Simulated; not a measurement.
Run report: ThAs, single-point calculation

- system: ThAs (Imm2, 2 atoms in the cell)
- method: DFT, PBE, all-electron LAPW, scalar-relativistic, no spin polarisation

The structure derives from an entry of the Crystallography Open Database. It belongs to a series of runs on one base structure; here: atom 2 (As) moved by [0.084853, 0.084853, 0.0] A. Figures and captions count atoms from 1; the log counts them from 0 in places.

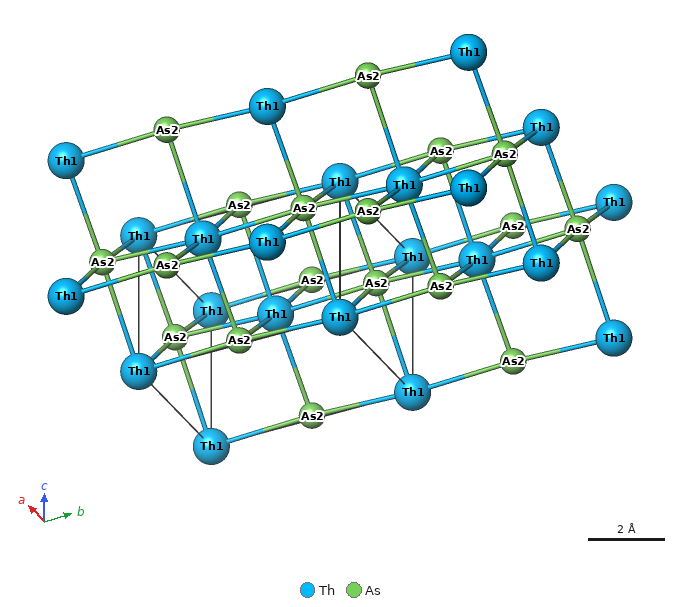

*The structure as given in the input (ball-and-stick view of the cell 2 times as large as that of the calculation, set on its symmetry axes, repeated 2 × 2 × 1, seen at an oblique angle; atoms are numbered from 1 in the order of the input).*

Near neighbours in the crystal (not all of them lie inside the picture): Th has 6 As at 2.90 to 3.07 Å; As has 6 Th at 2.90 to 3.07 Å.

## Input
```yaml
crystal:
  lattice:
    - [0.0, 2.986, 2.986]
    - [2.986, 0.0, 2.986]
    - [2.986, 2.986, 0.0]
  atoms:
    - { symbol: Th, position: [0.0, 0.0, 0.0] }
    - { symbol: As, position: [0.5, 0.5, 0.5284169457] }
kpoints:
  mp_grid: { grid: [10, 10, 10] }
scf:
  occupations: { method: fermi_dirac, width: 0.05 }
hamiltonian:
  xc: pbe
  pseudopotentials: { kind: all_electron, lapw: { basis_error: 0.00025 } }
output:
  forces: true
  stress: true
  eigenvalues: true
```

Run on 1 thread of an x86-64 CPU, shared host.

## The program's output
```
LAPW: plane waves up to 7.979 Å⁻¹, error target 2.5e-4 eV per atom; small_component_spin mean_spin; As in spheres of 1.425 Å, 23 of its electrons in bands, Dirac shells []; Th in spheres of 1.478 Å, 44 of its electrons in bands, Dirac shells [] (how accurate: hamiltonian.pseudopotentials.lapw.basis_error, Limitations)
Engine: dft, x86_64-unknown-linux-gnu
Pseudopotentials: kind: all_electron
Pseudopotential: Th, LAPW, valence charge 44, lapw/all_electron/scalar/gaussian/Th, Koelling and Harmon's equation, gaussian nucleus
Pseudopotential: As, LAPW, valence charge 23, lapw/all_electron/scalar/gaussian/As, Koelling and Harmon's equation, gaussian nucleus
Functional definition: PBE
  parameter kappa = 0.804
  parameter beta = 0.06672455060314922
  exchange = pbe_x(kappa = kappa, mu = beta*pi^2/3)
  correlation = pbe_c(beta = beta)
Crystal: 2 atoms, lattice volume = 53.248 Å³
Basis set: ecut = 242.56386556371635 eV, 459 PW (Γ), exchange–correlation at level 2
Bands: 41, of which v1, the nominal top of the filled ones, is band 34 counted from 1 (33 counted from 0)
Symmetry: 4 space group operations
Space group: Imm2 (ITA 44), of the structure as read, at distance tolerance 3.8e-5 Å
k-points: 171 of 1000 (time reversal used)
Non-local potential: Th, projectors of the file, none
Non-local potential: As, projectors of the file, none
Initial density: superposition of atomic densities (chi_scale 0.1, normalization cell, long waves kept (reshape's long-wave potential 0.00 eV rms))
Initial wavefunctions: plane waves of lowest kinetic energy (no species holds an atomic orbital)
Functional: x = pbe(κ = 0.804, μ = 0.2195149727645171), c = pbe(β = 0.06672455060314922)
iter 1 solved again at ethr=8.56e-4 eV; its pass at ethr=1.00e-1 eV (dr2=5.73e-1 eV) is discarded
SCF iter   1: F=—  HF=-780829.591503 eV  |F-HF|=—  |Δ(HF+E_count)|=         —  Δρ=2.28e-2  dr2=5.74e-1  ethr=8.56e-4  ⟨swp⟩=2.0  Hψ=42890  notcnv=0
preconditioner: auto → Kerker (q_TF=auto, 2.835 Å⁻¹)  [metal: Δε(μ)=0.010 eV  Ē_g=11.800 eV  σ=0.050 eV  W_gap=0.05  n_scr=14 (ndim 8)  ℏωp=19.7 eV  f_vac=0.000  D(μ)=1.51/eV (n_scr^D=14)]
SCF iter   2: F=—  HF=-780829.517222 eV  |F-HF|=—  |Δ(HF+E_count)|=   7.43e-2  Δρ=1.74e-2  dr2=3.61e-1  ethr=8.56e-4  ⟨swp⟩=2.0  Hψ=21167  notcnv=0
iter 3 solved again at ethr=3.14e-5 eV; its pass at ethr=5.39e-4 eV (dr2=2.11e-2 eV) is discarded
SCF iter   3: F=—  HF=-780829.454473 eV  |F-HF|=—  |Δ(HF+E_count)|=   6.27e-2  Δρ=4.57e-3  dr2=2.10e-2  ethr=3.14e-5  ⟨swp⟩=2.0  Hψ=35469  notcnv=0
SCF iter   4: F=—  HF=-780829.456759 eV  |F-HF|=—  |Δ(HF+E_count)|=   2.29e-3  Δρ=5.09e-3  dr2=3.50e-2  ethr=3.14e-5  ⟨swp⟩=2.2  Hψ=22257  notcnv=0
SCF iter   5: F=—  HF=-780829.451051 eV  |F-HF|=—  |Δ(HF+E_count)|=         —  Δρ=1.55e-3  dr2=3.23e-3  ethr=3.14e-5  ⟨swp⟩=2.0  Hψ=19958  notcnv=0
the basis was enlarged: its passes take 539.1 KiB over the memory plan, 1 of 1 planned eigensolver slots
SCF iter   6: F=—  HF=-780829.450161 eV  |F-HF|=—  |Δ(HF+E_count)|=   8.90e-4  Δρ=5.71e-4  dr2=2.39e-4  ethr=4.82e-6  ⟨swp⟩=2.0  Hψ=21180  notcnv=0
SCF iter   7: F=—  HF=-780829.450181 eV  |F-HF|=—  |Δ(HF+E_count)|=   2.00e-5  Δρ=2.28e-4  dr2=3.20e-5  ethr=3.57e-7  ⟨swp⟩=2.0  Hψ=21180  notcnv=0
SCF iter   8: F=—  HF=-780829.450183 eV  |F-HF|=—  |Δ(HF+E_count)|=   2.07e-6  Δρ=5.43e-5  dr2=2.17e-6  ethr=4.77e-8  ⟨swp⟩=2.2  Hψ=21214  notcnv=0
SCF iter   9: F=-780829.450183 eV  HF=-780829.450183 eV  |F-HF|=5.69e-8  |Δ(HF+E_count)|=   2.53e-7  Δρ=1.38e-5  dr2=7.59e-8  ethr=3.24e-9  ⟨swp⟩=3.0  Hψ=21537  notcnv=0
SCF 1 converged in 9 iterations: F = -780829.450183 eV  dr2 = 7.59e-8
SCF converged after 9 iterations
Free energy (F): -780829.450183 eV
Harris-Foulkes:  -780829.450183 eV  (|F-HF|=5.69e-8)
Internal energy: -780829.438518 eV  (E = F + TS)
E sigma→0 (E₀):  -780829.444350 eV
Entropy (-TS):   -0.011665 eV (-5.832 meV/atom)
Fermi energy:    17.470065 eV
--- Per-component energies (eV) ---
  E_band       = -7561.371296
  E_kinetic    = 921787.105595
  E_xc         = -14722.141463
  E_electrostatic = -1687894.402650  (all electrons and nuclei)
  E_smearing   = -0.011665  (= −TS)
  E_closure    = 0.000000  (closes the sum)
  E_atoms      = -780814.841556  (free atoms, spherical and without spin; not in F)
  Σ components = -780829.450183   (vs F -780829.450183, Δ=0.00e0)
  Basis errors (estimates in eV, not in F): energy 1.4e-4 per atom: plane waves 1.3e-4 (6.7e-5 summed), levels above the bands 2.7e-23, relativity 3.7e-8, radial functions 1.1e-5, core shells 3.0e-10; eigenvalues (radial functions only) 2.2e-7; not estimated: angular momenta, meshes, grids; target (lapw.basis_error) 2.5e-4; muffin-tin radii As 1.425 Å, Th 1.478 Å
--- Forces (eV/Å), atoms counted from 1 ---
  atom   1  Th     0.67331077     0.67331077     0.00000000
  atom   2  As    -0.67337261    -0.67337261     0.00000000
  max |Σ_I F_I| component: 6.18e-5 eV/Å
--- Stress (GPa, compression-positive) ---
        2.786502      -0.253514       0.000000
       -0.253514       2.786502       0.000000
        0.000000       0.000000       2.023624
  P = ⅓ Tr σ = 2.5322 GPa (25.322 kbar)
--- Band table (eV; the first three rows and the last of 171) ---
  k-point 0: bands = ["-305.1860", "-305.1776", "-305.1768", "-305.1765", "-305.1694", "-305.1687", "-305.1683", "-258.4530", "-167.3141", "-166.2443", "-166.2433", "-166.2425", "-110.6874", "-110.6871", "-110.6860", "-66.8460", "-66.8455", "-66.8451", "-66.8427", "-66.8412", "-22.3730", "-17.7513", "-17.7509", "-17.7323", "-17.7318", "-17.7314", "-0.1307", "-0.1305", "-0.1212", "5.8000", "15.7875", "15.7948", "15.8143", "17.5826", "17.6363", "17.6463", "18.5156", "18.7595", "18.7741", "19.6415", "19.8774"]
  k-point 1: bands = ["-305.1860", "-305.1776", "-305.1768", "-305.1765", "-305.1694", "-305.1687", "-305.1683", "-258.4530", "-167.3141", "-166.2443", "-166.2433", "-166.2425", "-110.6874", "-110.6871", "-110.6860", "-66.8460", "-66.8455", "-66.8451", "-66.8427", "-66.8412", "-22.3701", "-17.7514", "-17.7510", "-17.7323", "-17.7318", "-17.7313", "-0.2280", "-0.1352", "-0.1281", "5.9820", "15.2446", "15.5393", "15.5562", "17.5136", "17.7141", "17.7534", "18.8191", "18.9625", "18.9716", "19.8798", "19.9226"]
  k-point 2: bands = ["-305.1860", "-305.1776", "-305.1768", "-305.1765", "-305.1694", "-305.1687", "-305.1683", "-258.4530", "-167.3141", "-166.2443", "-166.2433", "-166.2425", "-110.6874", "-110.6871", "-110.6860", "-66.8460", "-66.8455", "-66.8451", "-66.8427", "-66.8412", "-22.3625", "-17.7516", "-17.7512", "-17.7322", "-17.7317", "-17.7312", "-0.4687", "-0.1474", "-0.1403", "6.4540", "14.2421", "14.9951", "15.0083", "17.4596", "18.0460", "18.0674", "19.2461", "19.2684", "19.2882", "19.8888", "20.0594"]
  k-point 170: bands = ["-305.1860", "-305.1776", "-305.1768", "-305.1765", "-305.1694", "-305.1687", "-305.1683", "-258.4530", "-167.3141", "-166.2443", "-166.2433", "-166.2425", "-110.6874", "-110.6871", "-110.6860", "-66.8459", "-66.8454", "-66.8451", "-66.8427", "-66.8412", "-22.3355", "-17.7508", "-17.7459", "-17.7321", "-17.7312", "-17.7303", "-0.7462", "-0.3833", "-0.3805", "6.3375", "15.2245", "15.3582", "15.8559", "16.1502", "19.1437", "19.2236", "19.3948", "19.4016", "19.7205", "20.1758", "20.7575"]
```

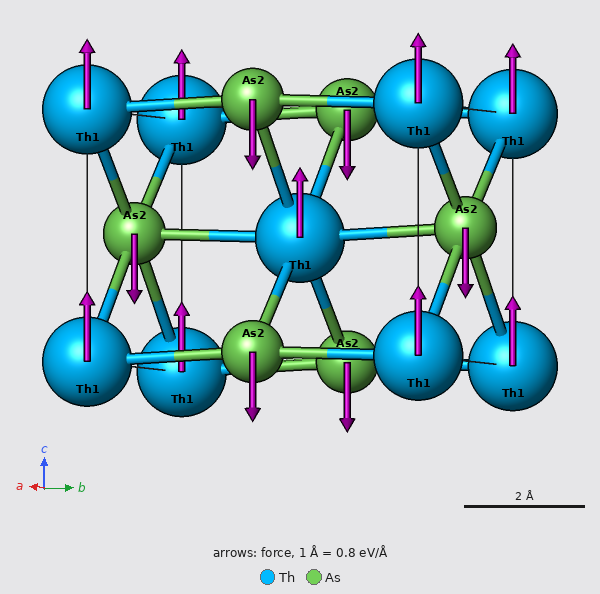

*Forces on the atoms as pink arrows (ball-and-stick view of the cell 2 times as large as that of the calculation, set on its symmetry axes, seen at an oblique angle; atoms are numbered from 1 in the order of the input).*

The largest act on As2 (0.95 eV/Å); Th1 (0.95 eV/Å). The geometry is not a stationary point of this energy.

## Results in brief

- outcome: converged
- space group (tolerance 0.01 Å): Imm2 (44)
- electrons in bands (core shells apart): 67
- free energy: −780829.4502 eV
- Fermi energy: 17.470 eV
- pressure: 2.53 GPa
- largest force (length of the vector): 0.952 eV/Å
- wall time: 71 s
- peak memory: 0.74 GiB

Spin–orbit coupling is left out, which matters for Th.
